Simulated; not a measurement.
# SnS2 (model structure): converging an optical spectrum

Aim: the cheapest settings that give the static response of SnS2 (model structure) within 1 % of the best run.

Program: an electronic-structure code. Level of theory: DFT, PBE, plane-wave PAW, default files, scalar-relativistic, independent-particle optical response without local fields. Results are calculated unless marked as measured.

In doubt: the program warns that the response may not be converged on this k-mesh (in some of the runs), which bears on dielectric and field responses.

### Step 1. Starting point

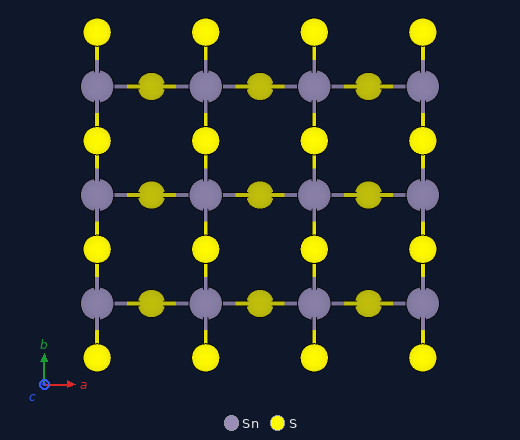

Start, viewed from above; tin purple, sulfur yellow. 3×3×1 cells are drawn. Some periodic images of atoms are drawn too.

The cell holds 3 atoms: 1 Sn and 2 S. Its edges and angles: a = 3.668 Å, b = 3.668 Å, c = 29.711 Å, α = 90.0°, β = 90.0°, γ = 90.0°. All Ge replaced by Sn in a single layer of GeS2. Vacuum lies along c. The height across the vacuum is the one that the program set for its solve, not the one typed.

### Step 2. Relaxation

The structure was built or cut out here, so it is relaxed before any spectrum is computed.

input.yaml

```yaml
crystal:
  lattice:
    - [3.66805766, 0.0, 0.0]
    - [0.0, 3.66805766, 0.0]
    - [0.0, 0.0, 18.80997154]
  atoms:
    - { symbol: Sn, position: [0.0, 0.5, 0.5] }
    - { symbol: S, position: [0.0, 0.0, 0.57856416] }
    - { symbol: S, position: [0.5, 0.5, 0.42143584] }
  periodic: [true, true, false]
kpoints:
  mp_grid: { grid: [6, 6, 1] }
scf:
  occupations: { method: fermi_dirac, width: 0.05 }
hamiltonian:
  xc: pbe
  pseudopotentials: { kind: paw }
output:
  forces: true
  stress: true
relax:
  f_tol: 0.02
  max_steps: 50
  cell: {}
```

Launch:

```
$ dft run input.yaml --threads 4 --pin off --max-ram 8192MiB --backend cpu --events-out ev --progress --plain --runs-dir out
```

Numbers of over 12 decimals in the logs are rounded to 6 here.

Log:

```text
[...]
--- Relaxed structure (4 steps of the walk, 4 accepted, 1 SCFs on fresh bases) ---
  F+E_penalty+E_count = -7829.22530515 eV   max|allowed force component| = 3.790e-3 eV/Å   (the final SCF, on the basis selected at the relaxed cell)
  cell:  # Å, volume = 425.4664 Å³
    - [3.784189, 0, 0]
    - [0, 3.784189, 0.0]
    - [0, 0.0, 29.711158]
  atoms:
    - { symbol: Sn, position: [0, 0.500000, 0.316547] }
    - { symbol: S, position: [0, 0, 0.368333] }
    - { symbol: S, position: [0.500000, 0.500000, 0.264762] }
[key lines of the parts left out:]
SCF converged after 6 iterations
Free energy (F): -7829.225305 eV
Fermi energy:    -5.374577 eV
P = ½ c Tr σ = 0.0361 N/m
```

Wall time 6.7 s (4 threads of Intel Xeon Platinum 8559C (Emerald Rapids), shared host); peak memory 0.66 GiB; 24 s of CPU time.

The relaxation ends with a largest force component of 0.0038 eV/Å.

### Step 3. Ground state and bands

First the ground state: is it a metal or has it a gap?

input.yaml

```yaml
crystal:
  lattice:
    - [3.7841893878, 0.0, 0.0]
    - [0.0, 3.7841893878, 0.0]
    - [0.0, 0.0, 18.08]
  atoms:
    - { symbol: Sn, position: [0.0, 0.5, 0.5] }
    - { symbol: S, position: [0.0, 0.0, 0.5850997522] }
    - { symbol: S, position: [0.5, 0.5, 0.4149002478] }
kpoints:
  mp_grid: { grid: [6, 6, 1] }
  band_path:
    path: [[0.5, 0.5, 0.0], [0.0, 0.0, 0.0], [0.0, 0.5, 0.0], [0.5, 0.5, 0.0]]
    npoints: 16
scf:
  occupations: { method: fermi_dirac, width: 0.05 }
  n_extra_bands: 7
hamiltonian:
  xc: pbe
  pseudopotentials: { kind: paw }
output:
  forces: true
  stress: true
  populations: true
  write_bands: true
```

Log:

```text
[...]
Crystal: 3 atoms, lattice volume = 258.907 Å³
Basis set: ecut = 420 eV, 5013 PW (Γ), exchange–correlation on 54×54×250 points (8 copies of the dense FFT grid, shifted against one another)
Bands: 20, of which v1, the nominal top of the filled ones, is band 13 counted from 1 (12 counted from 0)
[...]
k-points: 10 of 36
[...]
SCF 1 converged in 6 iterations: F = -7829.225302 eV  dr2 = 7.02e-8
[...]
SCF converged after 6 iterations
Free energy (F): -7829.225302 eV
[...]
Fermi energy:    -1.955204 eV
[...]
```

It took 2.6 s on 4 threads; peak memory 0.57 GiB; 9.6 s of CPU time.

There is a gap, 1.43 eV on the path, so no carriers' term is needed.

### Step 4. Spectrum

With the density converged, the vertical transitions are summed over the zone.

input.yaml, the sections that differ from step 3:

```yaml
kpoints:
  mp_grid: { grid: [6, 6, 1] }
scf:
  occupations: { method: fixed }
output:
  optics:
    e_range: [0, 15]
    de: 0.05
    sigma: 0.15
    nscf_kmesh: { grid: [14, 14, 1] }
    bands: { spectra_wanted_up_to: 15 }
# crystal, hamiltonian: as in step 3
```

Log:

```text
[...]
Crystal: 3 atoms, lattice volume = 258.907 Å³
Basis set: ecut = 420 eV, 5013 PW (Γ)
Bands: 17, of which v1, the nominal top of the filled ones, is band 13 counted from 1 (12 counted from 0)
[...]
k-points: 10 of 36
[...]
SCF 1 converged in 9 iterations: F = -7829.225365 eV  dr2 = 4.63e-13
[...]
SCF converged after 9 iterations
Free energy (F): -7829.225365 eV
[...]
Fermi energy:    -2.696598 eV
[...]
(head of the table of spectra)
# eps_inf(xx yy zz) = 2.747752 2.747752 2.632673
# eps_inf_bands = all
# eps_inf_summed_bands(xx yy zz) = 2.726341 2.726341 2.611685
# eps_inf_completed(xx yy zz) = 2.747752 2.747752 2.632673
# k_sum = mesh_cells
# eps2_relative_error = 0.0007
# eps_inf_relative_error = 0.0040
# f_sum_n_eff(xx yy zz) = 16.046837 16.046837 16.146830 of n_electrons = 26.000000
# f_sum_n_eff_momentum_only(xx yy zz) = 17.416656 17.416656 17.574053
# n_bands = 62
# n_bands_set_by = photon_energy
# valid_up_to_ev = 20.151856
# evaluated_top_ev = 44.100000
# all_electron_strengths = true
# band_completion = completed
# lanczos_steps = 6
# wanted_up_to_ev = 15.000000
# change_inside_cells = 0.0001 (estimated)
```

Wall time 21 s (4 threads); peak memory 1.1 GiB; 79 s of CPU time.

The absorbance of the free sheet, E ∥ x or y has structure finer than the step of the table below, so its rows give means over 1 eV, whole bins alone (the curve runs from 0 to 15 eV). Peaks (eV: height): 4.0: 14.9, 4.9: 16.1, 5.5: 12.2, 6.6: 13.1, 8.0: 13.8, 9.2: 11.3, 10.9: 10.1.

Absorbance of the free sheet, E ∥ x or y against photon energy; means over each step:

| photon energy (eV) | absorbance of the free sheet, E ∥ x or y (%) |
| --- | --- |
| 1 | 0.00110 |
| 2 | 0.803 |
| 3 | 0.674 |
| 4 | 8.49 |
| 5 | 11.3 |
| 6 | 8.34 |
| 7 | 10.8 |
| 8 | 11.9 |
| 9 | 8.96 |
| 10 | 6.18 |
| 11 | 8.25 |
| 12 | 4.02 |
| 13 | 2.97 |
| 14 | 2.91 |

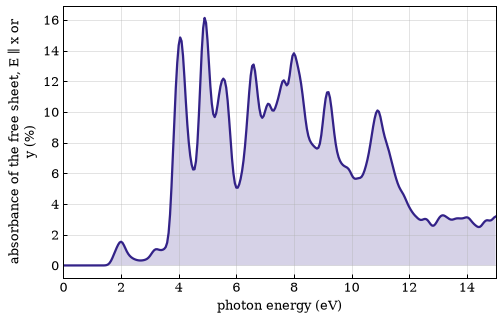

Absorbance of the free sheet, E ∥ x or y, plotted against photon energy.

### Step 5. K-mesh of the sum at mesh points

A plain sum over mesh points converges slowly, because sharp features of the joint density of states are sampled at few places.

Edit input.yaml of step 4 so:

```diff
@@ -21,3 +21,4 @@
     sigma: 0.15
-    nscf_kmesh: { grid: [14, 14, 1] }
+    nscf_kmesh: { grid: [6, 6, 1] }
+    kdotp_interpolation: "off"
     bands: { spectra_wanted_up_to: 15 }
```

The other runs of the series differ from it in this setting alone.

| k-mesh of the sum at mesh points | static polarisability along x (Å) | against the last (%) | curve against the last (%) | time | memory (GiB) |
| --- | --- | --- | --- | --- | --- |
| 6×6×1 | 2.678 | +6.48 | 26.9 | 5.2 s | 0.69 |
| 8×8×1 | 2.562 | +1.89 | 20.7 | 6.6 s | 0.72 |
| 10×10×1 | 2.528 | +0.54 | 17.2 | 8.2 s | 0.75 |
| 14×14×1 | 2.516 | +0.04 | 9.3 | 15 s | 0.84 |
| 19×19×1 | 2.515 | +0.00 | 5.9 | 21 s | 1.1 |
| 26×26×1 | 2.515 | +0.00 | 0.0 | 32 s | 1.6 |

The curve's departure is the area between Im ε of a run and of the last, over the area under the last, as far as both reach. Times are for 4 threads of Intel Xeon Platinum 8559C (Emerald Rapids), shared host.

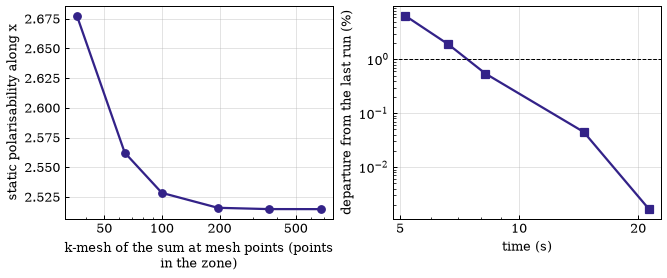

The result against the k-mesh of the sum at mesh points, and its departure from the last run against time; the dashed line marks 1 %.

The absorbance of the free sheet has structure finer than the step of the table below, so its rows give means over 0.5 eV, whole bins alone (the curve runs from 0 to 15 eV). Peaks (eV: height): 6×6×1 3.95: 20.2, 4.90: 15.5, 5.55: 13.6, 6.65: 16.4, 7.90: 14.3, 9.15: 11.7, 9.70: 11.5; 14×14×1 4.05: 13.9, 4.40: 12.0, 4.90: 14.7, 6.50: 12.8, 8.05: 13.9, 9.20: 11.7, 10.85: 10.6; 26×26×1 4.10: 15.0, 4.90: 17.0, 5.60: 11.8, 6.60: 13.0, 8.00: 14.1, 9.15: 11.2, 10.90: 10.2.

The runs together. Table of absorbance of the free sheet by photon energy; means over each step:

| photon energy (eV) | 6×6×1 (%) | 14×14×1 (%) | 26×26×1 (%) |
| --- | --- | --- | --- |
| 1.0 | 0 | 0 | 0 |
| 1.5 | 0.441 | 0.159 | 0.141 |
| 2.0 | 1.41 | 1.17 | 1.20 |
| 2.5 | 0.144 | 0.429 | 0.438 |
| 3.0 | 0.937 | 0.681 | 0.662 |
| 3.5 | 2.60 | 1.85 | 1.63 |
| 4.0 | 15.1 | 11.0 | 12.0 |
| 4.5 | 4.00 | 9.03 | 7.77 |
| 5.0 | 11.9 | 12.9 | 13.2 |
| 5.5 | 12.6 | 11.1 | 11.2 |
| 6.0 | 5.11 | 6.00 | 6.16 |
| 6.5 | 11.4 | 11.1 | 11.1 |
| 7.0 | 10.9 | 10.2 | 10.2 |
| 7.5 | 10.3 | 11.3 | 11.1 |
| 8.0 | 12.6 | 12.6 | 12.9 |
| 8.5 | 8.37 | 9.24 | 9.03 |
| 9.0 | 9.31 | 9.15 | 9.31 |
| 9.5 | 9.10 | 8.07 | 7.98 |
| 10.0 | 7.25 | 5.91 | 6.03 |
| 10.5 | 6.30 | 6.75 | 6.75 |
| 11.0 | 7.65 | 9.27 | 9.21 |
| 11.5 | 6.25 | 6.09 | 6.10 |
| 12.0 | 4.24 | 3.85 | 3.88 |
| 12.5 | 2.87 | 3.07 | 2.97 |
| 13.0 | 3.03 | 2.90 | 2.94 |
| 13.5 | 3.19 | 3.05 | 3.05 |
| 14.0 | 3.04 | 3.05 | 3.02 |
| 14.5 | 2.89 | 2.69 | 2.70 |

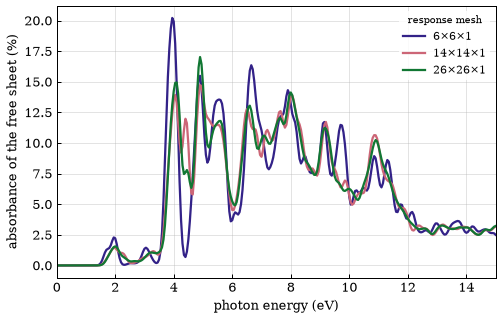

Absorbance of the free sheet, plotted against photon energy.

From 10×10×1 on, the result stays within 1 % of the last run, at 25 % of its time. The curve still moves by 6 % between the last two runs.

### Step 6. K-mesh with k·p interpolation

Interpolation inside the mesh's cells should converge on much coarser meshes.

Edit input.yaml of step 5 so:

```diff
@@ -22,3 +22,2 @@
     nscf_kmesh: { grid: [6, 6, 1] }
-    kdotp_interpolation: "off"
     bands: { spectra_wanted_up_to: 15 }
```

The other runs of the series differ from it in this setting alone.

| k-mesh with k·p interpolation | static polarisability along x (Å) | against the last (%) | main peak (eV) | curve against the last (%) | time | memory (GiB) |
| --- | --- | --- | --- | --- | --- | --- |
| 6×6×1 | 2.514 | -0.02 | 4.91 | 0.1 | 8.5 s | 0.87 |
| 8×8×1 | 2.514 | -0.01 | 4.91 | 0.1 | 12 s | 0.93 |
| 10×10×1 | 2.514 | -0.01 | 4.91 | 0.1 | 14 s | 0.97 |
| 14×14×1 | 2.515 | -0.00 | 4.91 | 0.1 | 21 s | 1.1 |
| 20×20×1 | 2.515 | +0.00 | 4.91 | 0.0 | 31 s | 1.4 |

Times are for 4 threads of Intel Xeon Platinum 8559C (Emerald Rapids), shared host.

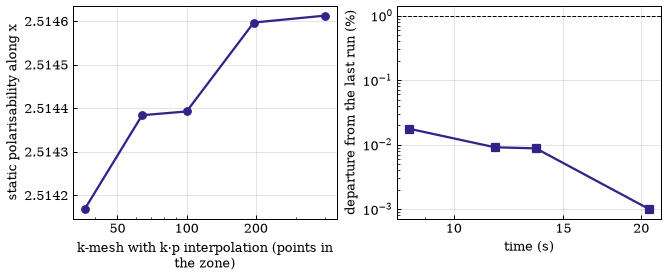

The result against the k-mesh with k·p interpolation, and its departure from the last run against time; the dashed line marks 1 %.

The absorbance of the free sheet has structure finer than the step of the table below, so its rows give means over 1 eV, whole bins alone (the curve runs from 0 to 15 eV). Peaks (eV: height): 6×6×1 4.0: 14.9, 4.9: 16.1, 5.5: 12.2, 6.6: 13.1, 8.0: 13.8, 9.2: 11.3, 10.9: 10.1; 10×10×1 4.0: 14.9, 4.9: 16.1, 5.5: 12.2, 6.6: 13.1, 8.0: 13.8, 9.2: 11.3, 10.9: 10.1; 20×20×1 4.0: 14.9, 4.9: 16.1, 5.5: 12.2, 6.6: 13.1, 8.0: 13.8, 9.2: 11.3, 10.9: 10.1.

The runs together. Table of absorbance of the free sheet by photon energy; means over each step:

| photon energy (eV) | 6×6×1 (%) | 10×10×1 (%) | 20×20×1 (%) |
| --- | --- | --- | --- |
| 1 | 0.00110 | 0.00111 | 0.00109 |
| 2 | 0.803 | 0.803 | 0.804 |
| 3 | 0.674 | 0.674 | 0.675 |
| 4 | 8.48 | 8.49 | 8.49 |
| 5 | 11.3 | 11.3 | 11.3 |
| 6 | 8.34 | 8.34 | 8.34 |
| 7 | 10.8 | 10.8 | 10.8 |
| 8 | 11.9 | 11.9 | 11.9 |
| 9 | 8.96 | 8.96 | 8.96 |
| 10 | 6.18 | 6.18 | 6.18 |
| 11 | 8.24 | 8.24 | 8.25 |
| 12 | 4.02 | 4.02 | 4.02 |
| 13 | 2.97 | 2.97 | 2.97 |
| 14 | 2.91 | 2.91 | 2.91 |

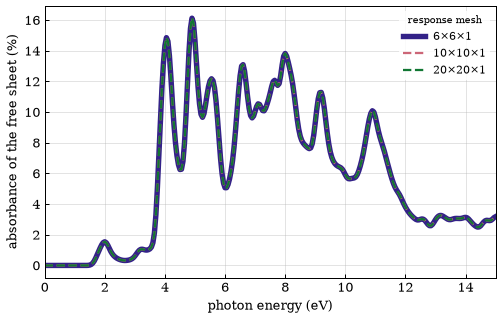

Absorbance of the free sheet, plotted against photon energy.

Even the cheapest run, 6×6×1, lies within 1 % of the last. The whole curve is within 5 % from 6×6×1 on.

### Step 7. Number of bands

Each empty band adds transitions at higher energy and a little to the static response.

Edit input.yaml of step 6 so:

```diff
@@ -21,3 +21,3 @@
     sigma: 0.15
-    nscf_kmesh: { grid: [6, 6, 1] }
-    bands: { spectra_wanted_up_to: 15 }
+    nscf_kmesh: { grid: [14, 14, 1] }
+    bands: { spectra_wanted_up_to: 6 }
```

The other runs of the series differ from it in this setting alone.

| number of bands | polarisability from the summed bands alone (angstrom) | against the last (%) | main peak (eV) | time | memory (GiB) |
| --- | --- | --- | --- | --- | --- |
| 24 bands | 2.348 | -6.50 | 4.91 | 13 s | 0.8 |
| 39 bands | 2.465 | -1.85 | 4.91 | 15 s | 0.89 |
| 62 bands | 2.484 | -1.08 | 4.91 | 21 s | 1.1 |
| 124 bands | 2.502 | -0.37 | 4.91 | 38 s | 1.5 |
| 221 bands | 2.511 | +0.00 | 4.91 | 80 s | 2.3 |

Times are for 4 threads of Intel Xeon Platinum 8559C (Emerald Rapids), shared host.

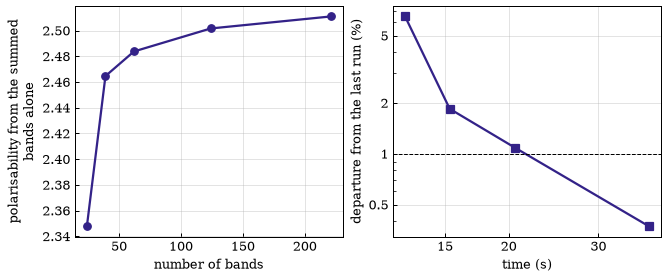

The result against the number of bands, and its departure from the last run against time; the dashed line marks 1 %.

The absorbance of the free sheet, 24 bands = 62 bands = 221 bands has structure finer than the step of the table below, so its rows give means over 0.5 eV, whole bins alone (the curve runs from 0 to 6.8 eV). Peaks (eV: height): 4.05: 14.9, 4.90: 16.1, 5.55: 12.2, 6.60: 13.1.

The runs together. Table of absorbance of the free sheet, 24 bands = 62 bands = 221 bands by photon energy; means over each step:

| photon energy (eV) | absorbance of the free sheet, 24 bands = 62 bands = 221 bands (%) |
| --- | --- |
| 1.0 | 0 |
| 1.5 | 0.140 |
| 2.0 | 1.21 |
| 2.5 | 0.433 |
| 3.0 | 0.665 |
| 3.5 | 1.63 |
| 4.0 | 11.9 |
| 4.5 | 7.92 |
| 5.0 | 13.2 |
| 5.5 | 11.1 |
| 6.0 | 6.20 |
| 6.5 | 11.0 |

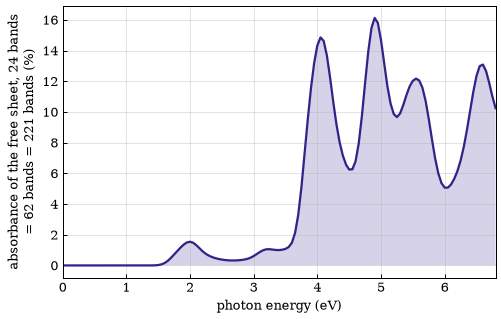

Absorbance of the free sheet, 24 bands = 62 bands = 221 bands against photon energy.

From 124 bands on, the result stays within 1 % of the last run, at 47 % of its time. With the program's estimate for the higher bands added, the runs give 2.514 to 2.515, so the estimate removes most of this error.

### Step 8. Basis size

The basis has to describe filled and empty states alike.

Edit input.yaml of step 7 so:

```diff
@@ -16,2 +16,4 @@
   pseudopotentials: { kind: paw }
+basis:
+  ecutwfc: 230.0
 output:
@@ -22,2 +24,2 @@
     nscf_kmesh: { grid: [14, 14, 1] }
-    bands: { spectra_wanted_up_to: 6 }
+    bands: { spectra_wanted_up_to: 15 }
```

The other runs of the series differ from it in this setting alone.

| basis size | static polarisability along x (Å) | against the last (%) | main peak (eV) | curve against the last (%) | time | memory (GiB) |
| --- | --- | --- | --- | --- | --- | --- |
| 230 eV | 2.51 | -0.18 | 4.89 | 3.4 | 9.3 s | 0.81 |
| 290 eV | 2.51 | -0.18 | 4.91 | 0.7 | 13 s | 0.88 |
| 360 eV | 2.514 | -0.03 | 4.91 | 0.2 | 17 s | 0.99 |
| 420 eV | 2.515 | -0.00 | 4.91 | 0.2 | 21 s | 1.1 |
| 520 eV | 2.515 | -0.00 | 4.91 | 0.0 | 26 s | 1.3 |
| 670 eV | 2.515 | +0.00 | 4.91 | 0.0 | 39 s | 1.5 |

Times are for 4 threads of Intel Xeon Platinum 8559C (Emerald Rapids), shared host.

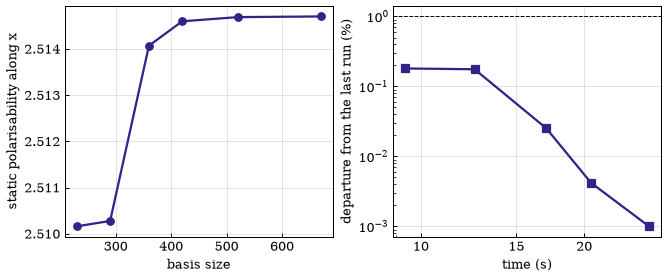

The result against the basis size, and its departure from the last run against time; the dashed line marks 1 %.

Even the cheapest run, 230 eV, lies within 1 % of the last. The whole curve is within 5 % from 230 eV on.

### Step 9. K-mesh of the static perturbation run

This series holds local fields and the functional's kernel, unlike the sums above. Perturbation theory needs no empty bands, but the field response converges with the mesh more slowly than the energy.

input.yaml

```yaml
crystal:
  lattice:
    - [3.7841893878, 0.0, 0.0]
    - [0.0, 3.7841893878, 0.0]
    - [0.0, 0.0, 18.08]
  atoms:
    - { symbol: Sn, position: [0.0, 0.5, 0.5] }
    - { symbol: S, position: [0.0, 0.0, 0.5850997522] }
    - { symbol: S, position: [0.5, 0.5, 0.4149002478] }
  periodic: [true, true, false]
kpoints:
  mp_grid: { grid: [4, 4, 1] }
scf:
  occupations: { method: fixed }
hamiltonian:
  xc: pbe
  pseudopotentials: { kind: paw }
dielectric:
  field_mesh: kpoints
```

The other runs of the series differ from it in this setting alone.

| k-mesh of the static perturbation run | static polarisability along x (Å) | against the last (%) | time | memory (GiB) |
| --- | --- | --- | --- | --- |
| 4×4×1 | 2.068 | -7.61 | 11 s | 0.89 |
| 5×5×1 | 2.144 | -4.23 | 15 s | 0.93 |
| 7×7×1 | 2.212 | -1.22 | 27 s | 1.2 |
| 10×10×1 | 2.239 | +0.00 | 50 s | 1.8 |

Times are for 4 threads of Intel Xeon Platinum 8559C (Emerald Rapids), shared host.

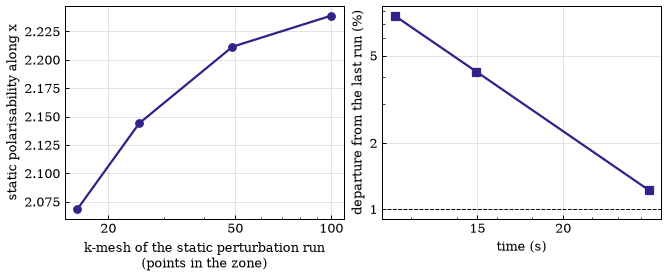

The result against the k-mesh of the static perturbation run, and its departure from the last run against time; the dashed line marks 1 %.

The last two runs still differ by 1.2 %, so the k-mesh of the static perturbation run isn't converged to 1 % within this series.

### Step 10. Results

```
k-mesh of the sum at mesh points      : 10×10×1 (2.528 Å, 8.2 s)
k-mesh with k·p interpolation         : 6×6×1 (2.514 Å, 8.5 s)
number of bands                       : 124 bands (2.502 angstrom, 38 s)
basis size                            : 230 eV (2.510 Å, 9.3 s)
k-mesh of the static perturbation run : not converged (2.239 Å, 50 s)
```

What this shows: Settings that hold the static response within 1 %: number of bands (summed bands alone): 124 bands; k-mesh of the sum at mesh points: 10×10×1; basis size: 230 eV; k-mesh with k·p interpolation: 6×6×1. Not converged here: k-mesh of the static perturbation run. The static response is most sensitive to the k-mesh of the static perturbation run, where the cheapest run is off by 7.6 %. For the whole curve within 5 %: k-mesh with k·p interpolation: 6×6×1; basis size: 230 eV. Converging each setting alone doesn't prove that they hold together. Convergence concerns the numerics only. In the base spectrum excitons and phonon-assisted transitions are missing, and so are local fields; PBE gaps are as a rule too small, which pulls the onset down and the polarisability up. In the base run ε includes the program's bounded estimate of what the bands above those summed add. Spin-orbit coupling is left out although heavy atoms are present. In the base run the cell is 18.1 Å high, and the in-plane polarisability is (ε − 1) times that height over 4π; a run in another cell uses its own height.

[Logs are printed without paths, hosts, clocks, repeated set-up lines and the standing remarks that a program may print on its own settings, such as how far it seeks lower states.]

[Hosts, paths, dates, database ids (printed as entryN), source tags and the programs' standing remarks are cut or masked in the printed files.]
